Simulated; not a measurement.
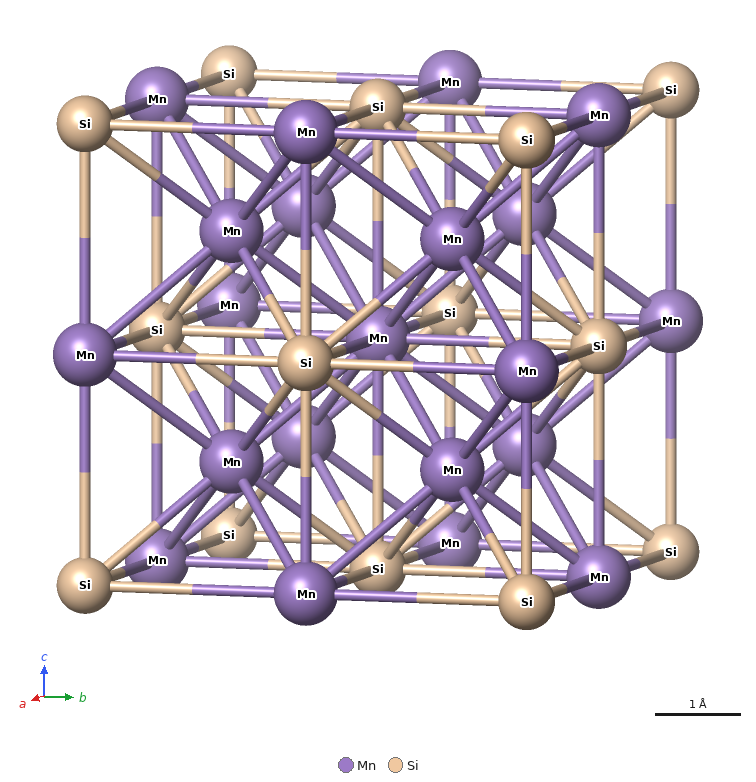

Figure 1. The input geometry (ball-and-stick view of the cell 4 times as large as that of the calculation, set on its symmetry axes, seen slightly off an axis). Near neighbours in the crystal (not all of them lie inside the picture): Mn has 8 Mn at 2.39 Å and 6 Si at 2.76 Å; Mn has 4 Mn at 2.39 Å and 4 Si at 2.39 Å; Si has 14 Mn at 2.39 to 2.76 Å.

**Run report: Mn₃Si, single-point calculation**

- system: Mn₃Si (4 atoms in the cell)
- method: DFT LDA, scalar-relativistic, plane waves, PAW, spin-polarised

The structure derives from an entry of the Crystallography Open Database. Figures and captions count atoms from 1; the log counts them from 0 in places.

The program's output:
```
Engine: dft, aarch64-unknown-linux-gnu
Pseudopotentials: kind: paw
Pseudopotential: Mn, paw, valence charge 15, recommended cutoff 420 eV (normal), Mn.paw
Pseudopotential: Si, paw, valence charge 4, recommended cutoff 420 eV (normal), Si.paw
Functional definition: SPW92
  exchange = slater_x
  correlation = pw_c
Crystal: 4 atoms, lattice volume = 42.153 Å³
Basis set: ecut = 420 eV, 869 PW (Γ)
Bands: 32, of which v1, the nominal top of the filled ones, is band 25 counted from 1 (24 counted from 0)
Symmetry: 48 space group operations
Space group: Fm-3m (ITA 225), of the structure as read, at distance tolerance 3.5e-5 Å
Magnetic group: BNS 225.116 (UNI 1618), of the structure as read, at distance tolerance 3.5e-5 Å
k-points: 72 of 1728
Non-local potential: Mn, projectors of the file, l = 0: 3, l = 1: 2, l = 2: 3, l = 3: 1
Non-local potential: Si, projectors of the file, l = 0: 2, l = 1: 2, l = 2: 2
PAW form: soft (Blöchl's): semilocal exchange-correlation on the pseudo side does not see the compensation charge
PAW frozen core: Mn, regenerated for the run's functional, and the local potential with it (the file was generated under x = pbe(κ = 0.804, μ = 0.2195149727645171), c = pbe(β = 0.06672455060314922))
PAW frozen core: Si, regenerated for the run's functional, and the local potential with it (the file was generated under x = pbe(κ = 0.804, μ = 0.2195149727645171), c = pbe(β = 0.06672455060314922))
PAW one-centre angular grid: Mn, 590 points (default); XC on 64 Gauss nodes
PAW one-centre angular grid: Si, 110 points (default); XC on 64 Gauss nodes
Initial density: superposition of atomic densities (chi_scale 0.1, normalization cell)
Starting moments: Σ|m| = 4.24 μB on 3 of 4 sites
Initial wavefunctions: pseudopotential atomic-orbital guess
Functional: x = slater, c = lda
SCF iter   1: F=—  HF=-12133.158544 eV  |F-HF|=—  |Δ(HF+E_count)|=         —  Δρ=1.12e-1 (↑1.00e-1 ↓1.12e-1)  dr2=5.44e0  dr2_m=2.52e0  M=1.198 μB ∫|m|=1.659 μB  β_m=0.30  ethr=3.10e-3  ⟨swp⟩=5.3  Hψ=16399  notcnv=0
Mixer restart at iter 1: flushing history
preconditioner: auto → Kerker (q_TF=auto, 2.798 Å⁻¹)  [metal: Δε(μ)=0.010 eV  Ē_g=6.136 eV  σ=0.050 eV  W_gap=0.12  n_scr=14 (ndim 8)  ℏωp=28.6 eV  f_vac=0.000  D(μ)=3.90/eV (n_scr^D=58)]
spin=Collinear: Kerker preconditioning applied to the charge; magnetization (m = ρ↑ − ρ↓) channel mixes plain (no charge-response kernel on spin).
SCF iter   2: F=—  HF=-12130.562310 eV  |F-HF|=—  |Δ(HF+E_count)|=    2.60e0  Δρ=4.59e-2 (↑3.87e-2 ↓4.59e-2)  dr2=6.46e-1  dr2_m=4.55e-1  M=1.217 μB ∫|m|=2.291 μB  β_m=0.38  ethr=3.10e-3  ⟨swp⟩=3.4  Hψ=9562  notcnv=0  defer=237
SCF iter   3: F=—  HF=-12132.292917 eV  |F-HF|=—  |Δ(HF+E_count)|=    1.73e0  Δρ=1.51e-2 (↑1.51e-2 ↓1.46e-2)  dr2=2.08e-1  dr2_m=3.24e-2  M=1.181 μB ∫|m|=2.600 μB  β_m=0.69  ethr=1.32e-3  ⟨swp⟩=2.0  Hψ=6584  notcnv=0  defer=236
SCF iter   4: F=—  HF=-12133.879864 eV  |F-HF|=—  |Δ(HF+E_count)|=    1.59e0  Δρ=9.71e-3 (↑9.71e-3 ↓5.95e-3)  dr2=1.14e-1  dr2_m=4.90e-3  M=1.192 μB ∫|m|=2.642 μB  β_m=0.85  ethr=4.24e-4  ⟨swp⟩=3.0  Hψ=8423  notcnv=0  defer=235
SCF iter   5: F=—  HF=-12133.917498 eV  |F-HF|=—  |Δ(HF+E_count)|=   3.76e-2  Δρ=8.87e-3 (↑8.87e-3 ↓1.47e-3)  dr2=3.15e-2  dr2_m=6.32e-3  M=1.175 μB ∫|m|=2.507 μB  β_m=0.70  ethr=2.33e-4  ⟨swp⟩=3.0  Hψ=8355  notcnv=0  defer=221
SCF iter   6: F=—  HF=-12133.904250 eV  |F-HF|=—  |Δ(HF+E_count)|=   1.32e-2  Δρ=3.56e-3 (↑3.22e-3 ↓3.56e-3)  dr2=1.25e-2  dr2_m=1.16e-4  M=1.205 μB ∫|m|=2.567 μB  β_m=0.71  ethr=6.44e-5  ⟨swp⟩=2.7  Hψ=8092  notcnv=0  defer=221
SCF iter   7: F=—  HF=-12133.914537 eV  |F-HF|=—  |Δ(HF+E_count)|=   1.03e-2  Δρ=6.53e-4 (↑6.53e-4 ↓4.79e-4)  dr2=3.38e-4  dr2_m=2.76e-5  M=1.198 μB ∫|m|=2.576 μB  β_m=0.86  ethr=2.56e-5  ⟨swp⟩=2.0  Hψ=7178  notcnv=0  defer=221
SCF iter   8: F=—  HF=-12133.914534 eV  |F-HF|=—  |Δ(HF+E_count)|=   3.49e-6  Δρ=5.29e-4 (↑5.29e-4 ↓3.94e-4)  dr2=7.33e-5  dr2_m=6.41e-5  M=1.198 μB ∫|m|=2.584 μB  β_m=0.70  ethr=6.90e-7  ⟨swp⟩=2.1  Hψ=6396  notcnv=0  defer=221
SCF iter   9: F=—  HF=-12133.914555 eV  |F-HF|=—  |Δ(HF+E_count)|=   2.06e-5  Δρ=4.07e-4 (↑4.07e-4 ↓3.12e-4)  dr2=7.57e-6  dr2_m=4.87e-5  M=1.197 μB ∫|m|=2.587 μB  β_m=0.85  ethr=1.50e-7  ⟨swp⟩=2.0  Hψ=6007  notcnv=0  defer=221
SCF iter  10: F=—  HF=-12133.914558 eV  |F-HF|=—  |Δ(HF+E_count)|=   3.69e-6  Δρ=1.28e-4 (↑1.28e-4 ↓1.07e-4)  dr2=2.52e-6  dr2_m=4.75e-6  M=1.195 μB ∫|m|=2.591 μB  β_m=0.93  ethr=1.55e-8  ⟨swp⟩=2.3  Hψ=7120  notcnv=0  defer=221
SCF iter  11: F=—  HF=-12133.914558 eV  |F-HF|=—  |Δ(HF+E_count)|=   8.10e-8  Δρ=4.17e-5 (↑2.55e-5 ↓4.17e-5)  dr2=8.06e-7  dr2_m=2.48e-7  M=1.195 μB ∫|m|=2.594 μB  β_m=0.91  ethr=5.14e-9  ⟨swp⟩=2.0  Hψ=6971  notcnv=0  defer=221
SCF iter  12: F=—  HF=-12133.914558 eV  |F-HF|=—  |Δ(HF+E_count)|=   7.20e-8  Δρ=1.38e-5 (↑1.38e-5 ↓3.54e-6)  dr2=6.96e-8  dr2_m=2.28e-8  M=1.194 μB ∫|m|=2.594 μB  β_m=0.96  ethr=1.64e-9  ⟨swp⟩=2.0  Hψ=6229  notcnv=0  defer=221
SCF iter  13: F=—  HF=-12133.914558 eV  |F-HF|=—  |Δ(HF+E_count)|=   2.97e-9  Δρ=1.51e-6 (↑1.21e-6 ↓1.51e-6)  dr2=1.83e-9  dr2_m=1.90e-10  M=1.194 μB ∫|m|=2.594 μB  β_m=0.98  ethr=1.42e-10  ⟨swp⟩=2.1  Hψ=6313  notcnv=0  defer=221
SCF iter  14: F=-12133.914558 eV  HF=-12133.914558 eV  |F-HF|=7.70e-8  |Δ(HF+E_count)|=   4.79e-9  Δρ=8.15e-6 (↑8.15e-6 ↓5.58e-6)  dr2=8.22e-8  dr2_m=1.55e-9  M=1.194 μB ∫|m|=2.594 μB  ethr=3.74e-12  ⟨swp⟩=6.7  Hψ=15805  notcnv=0
SCF 1 converged in 14 iterations: F = -12133.914558 eV  dr2 = 8.22e-8
  greatest PAW one-centre occupation: 1.001 electrons in one spin orbital (limit 2), on the Mn atom at site 0 (counted from 0), in its partial waves of l = 1
```

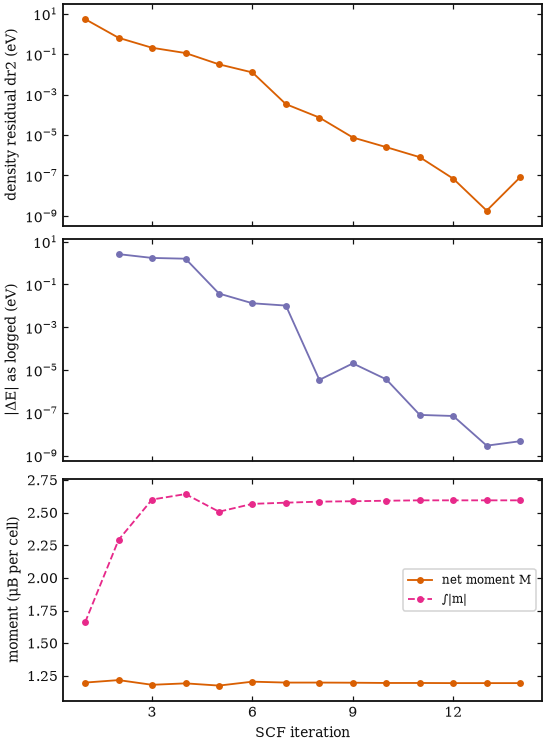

Figure 2. Convergence of the self-consistent field: density residual dr2, size of the energy change and magnetic moment against the SCF iteration. The residual comes down, with one marked jump up, by a factor of about 40, at step 14. The net moment stays at 1.2 μB per cell.

```
SCF converged after 14 iterations
Magnetization: 1.1943 μB (25.0972 up, 23.9028 down)
Absolute magnetization: 2.5944 μB (∫|ρ↑−ρ↓|, with the PAW one-centre terms)
Spin contamination: 0.5414 ħ² per cell (⟨S²⟩ above its minimum at these occupations)
Per-site moments (μB) at R_I (Å): [(1.7696929383839728, 0.9867791067949276), (-0.32543066262070247, 0.9867791067949276), (-0.3254306626207023, 0.9867791067949274), (0.022144867769729657, 0.9867791067949274)]
Free energy (F): -12133.914558 eV
Harris-Foulkes:  -12133.914558 eV  (|F-HF|=7.70e-8)
Internal energy: -12133.908129 eV  (E = F + TS)
E sigma→0 (E₀):  -12133.911344 eV
Entropy (-TS):   -0.006429 eV (-1.607 meV/atom)
Fermi energy:    19.045853 eV
--- Per-component energies (eV) ---
  E_band       = -469.320838
  E_kinetic    = 980.149445
  E_local      = -5438.436272  (includes V_loc(G=0)·N_el)
  E_nonlocal   = 753.817423
  E_hartree    = 2311.775975
  E_xc         = -404.693737
  E_vxc        = -497.647055  (∫ρ·V_xc dr)
  E_paw        = -4207.946146  (= ΣΔE_a)
  E_vpaw       = -890.757822  (= ΣTr[D̂ρ^β])
  E_aug_tail   = -0.000026  (compensation charges beyond the density's cutoff)
  E_ewald      = -6129.810981
  E_core_change = 1.236190  (= ΣΔE_core)
  E_smearing   = -0.006429  (= −TS)
  E_closure    = -0.000000  (closes the sum)
  Σ components = -12133.914558   (vs F -12133.914558, Δ=0.00e0)
--- Forces (eV/Å), atoms counted from 1 ---
  atom   1  Mn     0.00000000    -0.00000000    -0.00000000
  atom   2  Mn    -0.00000000    -0.00000000    -0.00000000
  atom   3  Mn     0.00000000    -0.00000000     0.00000000
  atom   4  Si    -0.00000000     0.00000000     0.00000000
  max |Σ_I F_I| component: 1.85e-17 eV/Å
--- Stress (GPa, compression-positive) ---
       -4.093297       0.000000      -0.000000
        0.000000      -4.093297       0.000000
        0.000000       0.000000      -4.093297
  P = ⅓ Tr σ = -4.0933 GPa (-40.933 kbar)
--- Band table (eV; the first three rows and the last of 144) ---
  k-point 0 ↑: bands = ["-60.5115", "-58.9939", "-58.9573", "-29.6571", "-29.6571", "-29.6571", "-28.2192", "-28.2192", "-28.2192", "-28.0658", "-28.0658", "-28.0658", "7.5077", "14.7473", "14.7473", "14.9267", "14.9267", "14.9267", "16.3930", "16.3930", "16.3930", "19.1733", "19.1733", "19.6342", "19.6342", "19.6342", "20.3692", "20.3692", "23.5471", "24.2992", "24.2992", "24.2992"]
  k-point 1 ↑: bands = ["-60.5111", "-58.9935", "-58.9581", "-29.6581", "-29.6581", "-29.6574", "-28.2163", "-28.2163", "-28.2138", "-28.0716", "-28.0678", "-28.0678", "7.6096", "14.5827", "14.5827", "14.8147", "15.1805", "15.1805", "16.3617", "16.3842", "16.3842", "19.1551", "19.1551", "19.4832", "19.5419", "19.5419", "20.3599", "20.3599", "23.4494", "24.2693", "24.2693", "24.3957"]
  k-point 2 ↑: bands = ["-60.5100", "-58.9925", "-58.9604", "-29.6608", "-29.6608", "-29.6580", "-28.2079", "-28.2079", "-28.1994", "-28.0875", "-28.0736", "-28.0736", "7.9078", "14.4408", "14.4408", "14.5008", "15.5710", "15.5710", "16.2411", "16.3704", "16.3704", "19.0813", "19.0813", "19.1769", "19.3352", "19.3352", "20.3007", "20.3007", "23.0239", "23.9935", "24.2051", "24.2051"]
  k-point 71 ↓: bands = ["-59.3207", "-59.3207", "-58.5605", "-28.6754", "-28.5733", "-28.5476", "-28.5476", "-28.4060", "-28.4058", "-27.6909", "-27.6909", "-27.6469", "10.3924", "13.6287", "13.6287", "15.0019", "15.7945", "16.7806", "16.7806", "17.1129", "17.6008", "17.6008", "18.2911", "18.5791", "19.9400", "19.9400", "19.9766", "20.0528", "20.5496", "20.5496", "20.9490", "26.5370"]
--- Löwdin populations: 4 sites ---
  site symbol       q [e]    m [muB]
     0     Mn     14.5552     1.9012
     1     Mn     14.7666    -0.3654
     2     Mn     14.7666    -0.3654
     3     Si      4.3686     0.0339
  spilling = 0.011082 (of n_electrons = 49.000000)
```

File populations.tsv:
```
# site	symbol	l	j	q_up	q_dn
# orbitals = lowdin
# n_electrons = 49.000000
# spilling = 0.011082
0	Mn	0_3S	-	0.998442	0.998543
0	Mn	0_4S	-	0.353128	0.328409
0	Mn	1_3P	-	2.996468	2.996230
0	Mn	2_3D	-	3.880143	2.003794
1	Mn	0_3S	-	0.998379	0.998344
1	Mn	0_4S	-	0.270839	0.277383
1	Mn	1_3P	-	2.996012	2.995800
1	Mn	2_3D	-	2.935378	3.294490
2	Mn	0_3S	-	0.998379	0.998344
2	Mn	0_4S	-	0.270839	0.277383
2	Mn	1_3P	-	2.996012	2.995800
2	Mn	2_3D	-	2.935378	3.294490
3	Si	0_3S	-	0.653018	0.631769
3	Si	1_3P	-	1.548215	1.535595
```

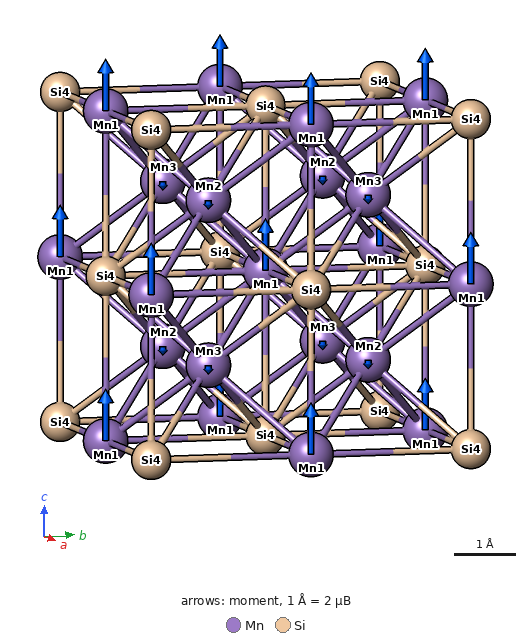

Figure 3. Magnetic moments of the sites as blue arrows (ball-and-stick view of the cell 4 times as large as that of the calculation, set on its symmetry axes, seen slightly off an axis; atoms are numbered from 1 in the order of the input); small moments hardly show. The run is collinear, so the axis drawn is arbitrary. Site moments: Mn1 (1.77 μB); Mn2, Mn3 (−0.33 μB). They are counted near the atoms and needn't add up to the moment of the cell.

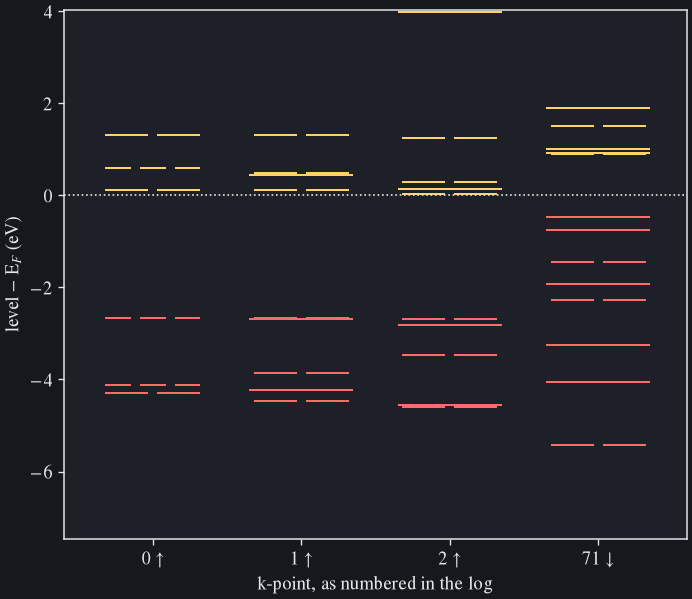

Figure 4. Kohn–Sham levels near the Fermi level (dotted) at the few k-points that the log prints; levels within 0.02 eV of each other stand side by side. The system is metallic on the full mesh.

This output came from the following input.

The input:
```yaml
crystal:
  lattice:
    - [0.0, 2.7622651294, 2.7622651294]
    - [2.7622651294, 0.0, 2.7622651294]
    - [2.7622651294, 2.7622651294, 0.0]
  atoms:
    - { symbol: Mn, position: [0.5, 0.5, 0.5], spin: 2.64 }
    - { symbol: Mn, position: [0.25, 0.25, 0.25], spin: -0.8 }
    - { symbol: Mn, position: [0.75, 0.75, 0.75], spin: -0.8 }
    - { symbol: Si, position: [0.0, 0.0, 0.0] }
basis:
  ecutwfc: 420
  ecutrho_ratio: 4
kpoints:
  mp_grid: { grid: [12, 12, 12] }
hamiltonian:
  xc: lda
scf:
  occupations: { method: gaussian, width: 0.05 }
output:
  forces: true
  stress: true
  eigenvalues: true
  populations: true
magnetization:
  spin_polarized: true
```

Run as:
```bash
dft run input.yaml --threads 2 --pin off --max-ram 5120MiB --backend cpu --events-out ev --progress --plain --runs-dir out
```

Results in brief:

| quantity | value |
| --- | --- |
| outcome | converged |
| space group (tolerance 0.01 Å) | Fm-3m (225) |
| electrons treated | 49 |
| free energy | −12133.9146 eV |
| Fermi energy | 19.046 eV |
| gap on the k-point mesh | none (metallic) |
| net moment of the cell | 1.19 μB |
| integrated absolute moment | 2.59 μB |
| pressure | −4.09 GPa |
| largest force (length of the vector) | under 0.001 eV/Å |
| hardware | 2 threads of Arm Neoverse V2, 24 GiB of memory available, shared host |
| wall time | 9.2 s (CPU time 18 s) |
| peak memory | 0.49 GiB |
